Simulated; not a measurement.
# Sc_Si (−2) in a 126-atom cell of Si3N4 (P6_3/m), part 2 of 2

Wanted: the geometry of Sc_Si at charge −2 in Si3N4 (P6_3/m), and the states that it brings. We take a cell of 126 host atoms with 1 Si taken out and 1 Sc put in.

Plane-wave PAW DFT, PBEsol; relaxation and single points of a defect supercell at fixed charge in a uniform background.

So far: Starting point; Geometry, PBEsol.

### Step 2. Geometry, PBEsol (continued)

Level of this step: plane-wave PAW DFT, PBEsol; relaxation of all atoms of a defect supercell at fixed charge in a uniform background; PAW set soft_1.

Step by step:

| step | energy less that of the first step (eV) | largest force component (eV/Å) |
| --- | --- | --- |
| 1 | 0.0000 | 10.6843 |
| 2 | -6.6197 | 4.4936 |
| 3 | -9.4561 | 0.5571 |
| 4 | -9.5310 | 0.5841 |
| 5 | -9.5650 | 0.6008 |
| 6 | -9.6590 | 0.4491 |
| 7 | -9.7131 | 0.2781 |
| 8 | -9.7199 | 0.3391 |
| 9 | -9.7273 | 0.1274 |
| 10 | -9.7311 | 0.0682 |
| 11 | -9.7326 | 0.0116 |
| 12 | -9.7326 | 0.0116 |

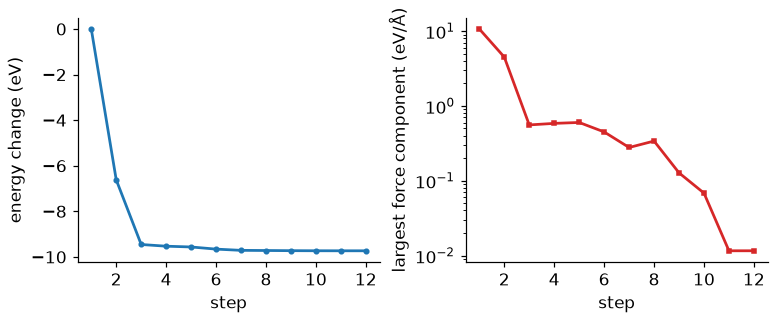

Energy and largest force along the relaxation.

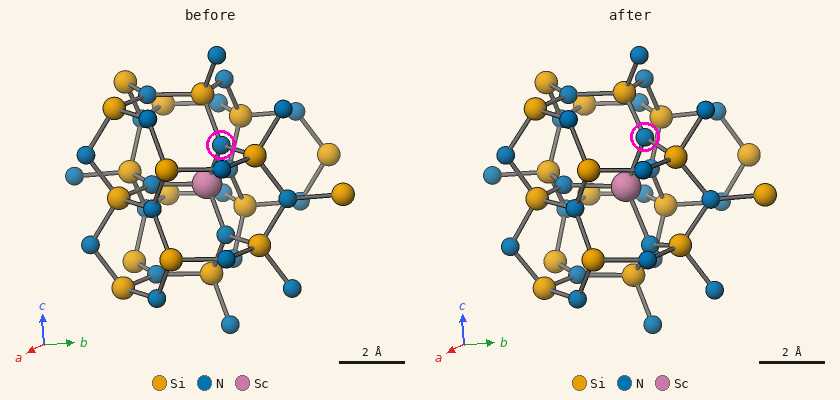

Before and after: the atoms that start within 5 Å of the centre. N113, which moves most, is ringed if it is among them.

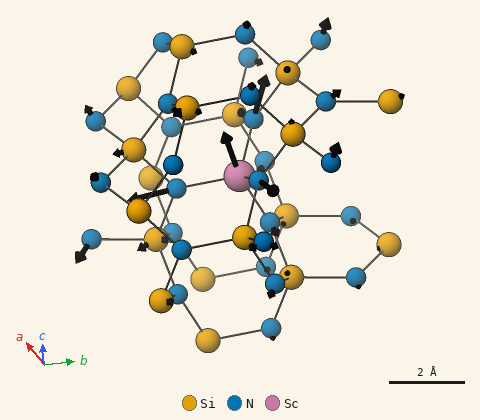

Displacements in the relaxation from the typed sites near the centre, exaggerated, the mean shift taken out; the longest in the cell stands for 0.32 Å.

The atoms that moved most (Å, from the sites as typed, ahead of the random displacement, the mean shift of all atoms taken out):

| atom | dx | dy | dz | length |
| --- | --- | --- | --- | --- |
| N113 | -0.032 | 0.134 | 0.290 | 0.321 |
| N71 | -0.034 | 0.134 | -0.288 | 0.320 |
| Sc44 | 0.197 | 0.217 | 0.000 | 0.293 |
| N62 | 0.216 | -0.189 | 0.001 | 0.287 |
| N76 | 0.008 | -0.168 | 0.000 | 0.168 |
| N119 | 0.021 | 0.127 | 0.009 | 0.129 |
| N35 | 0.021 | 0.127 | -0.009 | 0.129 |
| N83 | -0.084 | -0.038 | -0.001 | 0.092 |

The largest force component ends at 0.0116 eV/Å, within the tolerance of 0.02 eV/Å. The energy fell by 9.73 eV, counted from the randomly displaced start.

Neighbours of Sc44 at the end:

| atom | distance (Å) |
| --- | --- |
| N71 | 1.966 |
| N113 | 1.967 |
| N62 | 2.019 |
| N67 | 2.105 |
| N83 | 2.731 |
| Si89 | 2.901 |
| Si47 | 2.901 |
| Si56 | 2.915 |

### Step 3. Levels and charges at this geometry

Defect states can disperse in a cell of this size, so the energy is taken again at a 2×2×2 shifted mesh, on the relaxed structure. This run also reports how far each state near the gap is spread, and the spin density at the nuclei.

The sampling is now a 2×2×2 shifted mesh.

Input file qm2_M1.point/input.yaml:

```yaml
crystal:
  checkpoint: "../qm2_M1.relax.run"
  host: checkpoint
total_charge: -2
basis:
  ecutwfc: 420
  xc_grid: 2
hamiltonian:
  xc: pbesol
  pseudopotentials: { kind: paw, paw: { folder: soft_1 }, xc_functional: pbe }
kpoints:
  mp_grid: { grid: [2, 2, 2], shift: [0.5, 0.5, 0.5] }
magnetization:
  spin_polarized: true
  initial_magnetization: 1
  spin_locking: { lock_magnetization: hard }
scf:
  occupations: { method: fermi_dirac, width: 0.01 }
  max_iter: 100
output:
  forces: true
  eigenvalues: true
  charged_corrections:
    epsilon: [4.29, 4.29, 4.37]
    static_epsilon: [8.29, 8.29, 8.25]
    defect_position: [0.352834, 0.473222, 0.583333]
  eigenstates: { localisation: true }
  populations: true
  efg: {}
  band_densities: [{ bands: [v1, v1] }, { bands: [c1, c1] }]
  write_density: true
  write_potential: true
  volumetric_format: npy
checkpoint:
  read: "../qm2_M1.relax.run"
  write: "../qm2_M1.point.run"
  compress: false
  write_wavefunctions: false
  write_every: 100000
```

Launch:

```console
dft run input.yaml --threads 8 --pin off --max-ram 15073MiB --backend cpu --events-out ev --progress --plain --runs-dir out
```

Numbers of over 12 decimals in the logs are rounded to 6 here.

What it wrote:

```text
[...]
crystal.checkpoint: the structure is that of <dir>, a `relax` run, at its step 12: its result, under pbesol at a charge of -2 e; 126 atoms read, 1 with a starting moment; crystal.structure_sha256 for this input is
[...]
Crystal: 126 atoms, lattice volume = 1318.628 Å³
Basis set: ecut = 420 eV, 25805 PW (Γ), exchange–correlation on 180×180×120 points (8 copies of the dense FFT grid, shifted against one another)
Bands: 419, of which v1, the nominal top of the filled ones, is band 293 counted from 1 (292 counted from 0)
Symmetry: 1 space group operations
[...]
k-points: 4 of 8 (time reversal used)
[...]
Starting moments: Σ|m| = 1 μB on 1 of 126 sites; this step starts from the density that it was given
[...]
SCF iter   5: F=-62431.610950 eV  HF=-62431.610950 eV  |F-HF|=2.39e-9  |Δ(HF+E_count)|=   4.77e-8  Δρ=5.68e-7 (↑5.68e-7 ↓5.19e-7)  dr2=1.76e-8  dr2_m=3.01e-10  M=1.000 μB ∫|m|=1.055 μB  ethr=1.71e-11  ⟨swp⟩=16.2  Hψ=20685  notcnv=0
SCF 1 converged in 5 iterations: F = -62431.610950 eV  dr2 = 1.76e-8
[...]
SCF converged after 5 iterations
Magnetization: 1.0000 μB (293.0000 up, 292.0000 down)
Absolute magnetization: 1.0553 μB (∫|ρ↑−ρ↓|, with the PAW one-centre terms)
[...]
Per-site moments (μB) at R_I (Å): [(0.000455123, 0.711822), (0.00571378, 0.674306), (0.000163794, 0.709790), [... 123 left out ...]
Free energy (F): -62431.610950 eV
[...]
Internal energy: -62431.610950 eV  (E = F + TS)
E sigma→0 (E₀):  -62431.610950 eV
Fermi energy:    12.333922 (↑ 12.337502, ↓ 10.418821) eV
[...]
--- Forces (eV/Å), atoms counted from 1 ---
  atom   1  Si     0.00033491    -0.00058742    -0.00056159
  atom   2  Si    -0.00206243     0.00141443    -0.00244913
  [... 41 atoms left out ...]
  atom  44  Sc     0.00461998     0.00401818     0.00236650
  [... 4 atoms left out ...]
  atom  49  Si     0.00458452     0.00756996     0.00002228
  [... 12 atoms left out ...]
  atom  62  N      0.00078320    -0.00370878    -0.00449177
  [... 4 atoms left out ...]
  atom  67  N     -0.00567965    -0.00010599     0.00086555
  [... 3 atoms left out ...]
  atom  71  N     -0.00822062     0.01329339     0.00153558
  [... 11 atoms left out ...]
  atom  83  N     -0.00007264    -0.00151742     0.00225017
  [... 2 atoms left out ...]
  atom  86  Si     0.00087535     0.00382283     0.00197677
  [... 4 atoms left out ...]
  atom  91  Si     0.00746398     0.00509328    -0.00182522
  [... 21 atoms left out ...]
  atom 113  N     -0.01234506     0.01234586    -0.00869319
  [... 13 atoms left out ...]
  max |Σ_I F_I| component: 2.17e-5 eV/Å
--- PAW observables at the nuclei: V_zz in 10²¹ V/m², potentials from the cell's mean, atoms counted from 1 ---
  [... 2 lines on atoms farther from the defect left out ...]
  atom   2  Si V_zz =    -2.672465   η = 0.8255   by run symmetry: allowed
            electrostatic potential = -1360.832898 V   contact ρ = 12820.769994 e/Å³   contact ρ_s (e/Å³): all electrons +0.536436, valence +0.544220
  [... 82 lines on atoms farther from the defect left out ...]
  atom  44  Sc V_zz =    +6.650897   η = 0.6100   by run symmetry: allowed
[...]
atom  49  Si V_zz =    -3.018785   η = 0.3897   by run symmetry: allowed
[...]
atom  62  N  V_zz =    +3.460370   η = 0.1781   by run symmetry: allowed
[...]
atom  67  N  V_zz =    +3.249854   η = 0.6176   by run symmetry: allowed
[...]
atom  71  N  V_zz =    +3.379658   η = 0.8593   by run symmetry: allowed
[...]
atom  83  N  V_zz =    -4.229152   η = 0.0239   by run symmetry: allowed
[...]
atom  86  Si V_zz =    -2.670799   η = 0.8235   by run symmetry: allowed
[...]
atom  91  Si V_zz =    -3.015251   η = 0.3883   by run symmetry: allowed
[...]
atom 113  N  V_zz =    +3.379104   η = 0.8581   by run symmetry: allowed
[...]
F Makov-Payne    = n/a  (the rows are of the electrons' constant alone; dft place-levels tells what screens the charge)
[...]
--- Band table (eV; the first three rows and the last of 8) ---
[...]
[... further k-points left out ...]
--- Löwdin populations: 126 sites ---
  site symbol       q [e]    m [muB]
     0     Si      2.6541     0.0017
     1     Si      2.6727     0.0178
  [... 41 atoms left out ...]
    43     Sc     10.1936     0.3690
  [... 4 atoms left out ...]
    48     Si      2.6696     0.0042
  [... 12 atoms left out ...]
    61      N      5.9179     0.0011
  [... 4 atoms left out ...]
    66      N      5.9123     0.0023
  [... 3 atoms left out ...]
    70      N      5.8923     0.0069
  [... 11 atoms left out ...]
    82      N      5.8870    -0.0019
  [... 2 atoms left out ...]
    85     Si      2.6727     0.0178
  [... 4 atoms left out ...]
    90     Si      2.6696     0.0042
  [... 21 atoms left out ...]
   112      N      5.8924     0.0069
  [... 13 atoms left out ...]
  spilling = 0.014132 (of n_electrons = 585.000000)
--- Band densities, each state counted as filled ---
  window                                       electrons  max residual (eV)  cut levels
  bands: [v1, v1]                    1.000000 + 1.000000             2.1e-4           0
  bands: [c1, c1]                    1.000000 + 1.000000             2.0e-4           0
```

Run time: 3.3 min. Hardware: 8 threads of Arm Neoverse V2, shared host; peak memory 10 GiB.

Under PBEsol at a 2×2×2 shifted mesh the largest force component on this structure is 0.02 eV/Å.

From eigenstates.tsv, first k-point; energies on the run's zero. The participation number counts the atoms that a state is spread over, of 126; bands count from 0.

| spin | band | energy (eV) | occupation | participation | largest share on | share |
| --- | --- | --- | --- | --- | --- | --- |
| down | 286 | 7.738 | 1.00 | 37.3 | N113 | 0.08 |
| down | 287 | 7.766 | 1.00 | 41.8 | N64 | 0.08 |
| down | 288 | 7.889 | 1.00 | 29.9 | N67 | 0.10 |
| down | 289 | 7.976 | 1.00 | 20.2 | N119 | 0.09 |
| down | 290 | 8.094 | 1.00 | 18.4 | N62 | 0.16 |
| down | 291 | 8.196 | 1.00 | 11.4 | N62 | 0.21 |
| down | 292 | 12.627 | 0.00 | 98.7 | Sc44 | 0.03 |
| down | 293 | 12.661 | 0.00 | 63.3 | Sc44 | 0.08 |
| down | 294 | 12.722 | 0.00 | 97.7 | Sc44 | 0.04 |
| down | 295 | 12.836 | 0.00 | 52.4 | Sc44 | 0.10 |
| down | 296 | 12.913 | 0.00 | 78.6 | Si6 | 0.02 |
| up | 287 | 7.762 | 1.00 | 39.1 | N64 | 0.09 |
| up | 288 | 7.881 | 1.00 | 29.9 | N67 | 0.09 |
| up | 289 | 7.962 | 1.00 | 20.9 | N108 | 0.10 |
| up | 290 | 8.086 | 1.00 | 18.9 | N62 | 0.16 |
| up | 291 | 8.187 | 1.00 | 10.8 | N62 | 0.22 |
| up | 292 | 12.055 | 1.00 | 9.3 | Sc44 | 0.27 |
| up | 293 | 12.621 | 0.00 | 93.4 | Sc44 | 0.02 |
| up | 294 | 12.694 | 0.00 | 98.0 | Sc44 | 0.04 |
| up | 295 | 12.761 | 0.00 | 95.2 | Sc44 | 0.03 |
| up | 296 | 12.907 | 0.00 | 79.3 | Si45 | 0.02 |
| up | 297 | 12.943 | 0.00 | 88.5 | Si4 | 0.02 |

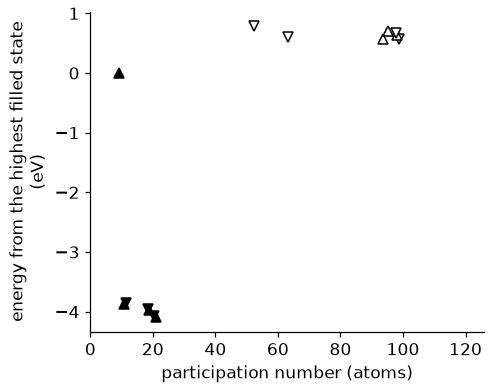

States next to the filling edge at the first k-point: energy against spread. Filled marks are occupied, open marks empty; triangles up and down are the spins.

Under PBEsol at the first k-point of a 2×2×2 shifted mesh, the highest filled state is spin up, spread over 9 of 126 atoms, and the lowest empty one, 0.57 eV above it, is spin up, spread over 93 of 126 atoms.

Löwdin populations of the atoms near the centre, and their excess over far atoms of the same element, which can also hold differences between inequivalent host sites (the log counts sites from 0):

| atom | distance from the centre (Å) | electrons | excess |
| --- | --- | --- | --- |
| Sc44 | 0.29 | 10.194 | - |
| N67 | 1.81 | 5.912 | 0.000 |
| N62 | 2.02 | 5.918 | 0.005 |
| N113 | 2.05 | 5.892 | -0.020 |
| N71 | 2.06 | 5.892 | -0.020 |
| Si86 | 2.95 | 2.673 | 0.019 |
| Si2 | 2.97 | 2.673 | 0.019 |
| N83 | 3.00 | 5.887 | -0.026 |

The largest moments in the atoms' spheres: Sc44 0.16, N77 0.02, Si47 0.01, Si89 0.01, Si53 0.01, N113 0.01 μB.

Contact couplings A = (2/3) μ0 ge μB gN μN ρs / (2S h), for each element's most abundant magnetic isotope:

| atom | isotope | distance from the centre (Å) | contact spin density (e/Å³) | A (MHz) |
| --- | --- | --- | --- | --- |
| Si53 | 29Si | 4.70 | 0.724 | -95.4 |
| Si86 | 29Si | 2.95 | 0.537 | -70.7 |
| Si2 | 29Si | 2.97 | 0.536 | -70.6 |
| N77 | 14N | 3.39 | 0.702 | 33.6 |
| Si45 | 29Si | 7.61 | 0.117 | -15.4 |
| Si52 | 29Si | 3.09 | 0.107 | -14.1 |
| Sc44 | 45Sc | 0.29 | -0.0665 | -10.7 |
| Si93 | 29Si | 5.54 | 0.0697 | -9.2 |
| Si51 | 29Si | 5.54 | 0.0692 | -9.1 |
| Si56 | 29Si | 3.07 | 0.0629 | -8.3 |

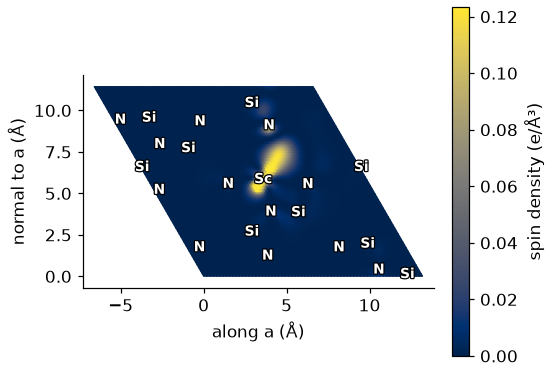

Spin density in the ab plane at fractional z = 0.583, through the centre, with atoms of Si and Sc and N within 0.45 Å of it.

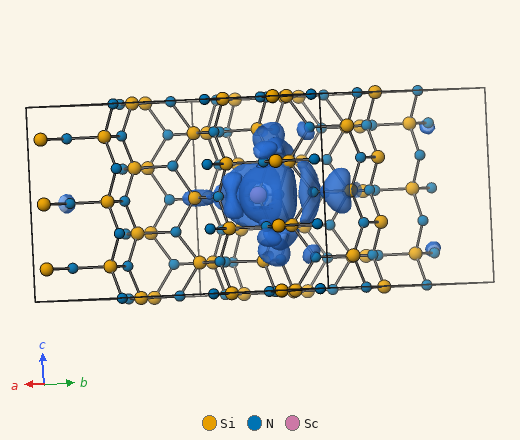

Surface of spin density = 0.0047 e/Å³, which holds about 70 % of the integral of its size.

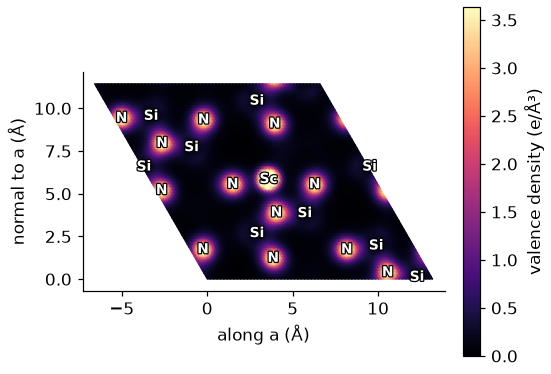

Valence density in the ab plane at fractional z = 0.583, through the centre, with atoms of Si and Sc and N within 0.45 Å of it. It is the smooth field of the valence electrons, not physical close to the nuclei.

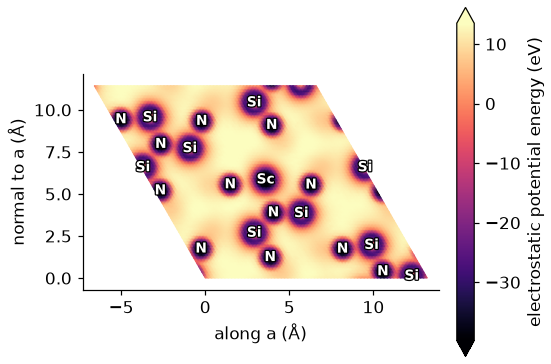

Electrostatic potential energy in the ab plane at fractional z = 0.583, through the centre, with atoms of Si and Sc and N within 0.45 Å of it. With pseudopotentials it is smooth inside the atoms' cores, unlike the true potential.

From the caveats of place-levels on the PBEsol run of this state at a 2×2×2 shifted mesh, each cut to its opening words:

- charge −2 (1 μB): it parts from the run at its places by a charge that spreads by about 2.6 Å along one vector (2 Å or more is wide), by its potential at epsilon [4.29, 4.29, [...]
- charge −2 (1 μB): a band-filling correction moves a carrier to the host's band edge, which changes its energy by -0.220 eV
- charge −2 (1 μB): flagged: stability check not made

### Step 4. Summary of results

```json
{"charge": "−2", "total moment": "1.00 μB, locked in the input", "energy gained in the first finished relaxation of this state as set up": "9.73 eV, from the randomly displaced start", "largest displacement from the ideal sites": "0.32 Å", "neighbours of Sc44": "N 1.97, N 1.97, N 2.02, N 2.10, N 2.73, Si 2.90, Si 2.90, Si 2.91 Å", "move of Sc44 off its site": "0.29 Å", "highest filled state at the first k-point": "spin up, spread over 9 of 126 atoms", "lowest empty state at the first k-point": "0.57 eV above it, spin up, spread over 93 of 126 atoms"}
```

What this shows: At charge −2 the cell relaxes by 9.73 eV from its start (a figure that depends in part on that start) in its first finished relaxation; after the last one (PBEsol) atoms stand up to 0.32 Å from the ideal sites; at the first k-point the highest filled state is spread over 9 of 126 atoms and the lowest empty one lies 0.57 eV above it. place-levels (PBEsol) holds charge −2 at 1 μB, and puts (−1/−2) at 4.53 eV (with band filling) above the valence top, with a gap of 4.19 eV. The energy fell by 9.733 eV from the randomly displaced start; against the sites as typed, N113 ends farthest off, by 0.32 Å, once the mean shift is taken out. Against a neutral run at the same places, place-levels reads the difference in charge as wide (2.61 Å where it is widest against the cell, wide from 1.98 Å); the carrier so read can be that of either run. Under PBEsol at a 2×2×2 shifted mesh, the place-levels run that reads this state adds a band-filling term of -0.22 eV, which it does where it finds carriers beyond a band edge of the host. What this leaves open: the images are only 8.7 Å apart; PBEsol makes the gap too small and tends to spread out bound carriers.

[Logs are printed without paths, hosts, clocks, repeated set-up lines and the standing remarks that a program may print on its own settings, such as how far it seeks lower states.]

[Hosts, paths, dates, database ids (printed as entryN), source tags and the programs' standing remarks are cut or masked in the printed files.]

[A defect's name tells the site on which it was built; relaxed atoms can leave that site.]

[For some hosts the program warned that the k-mesh of the response run may be too coarse for force constants and the static dielectric constant; such warnings are not shown here.]
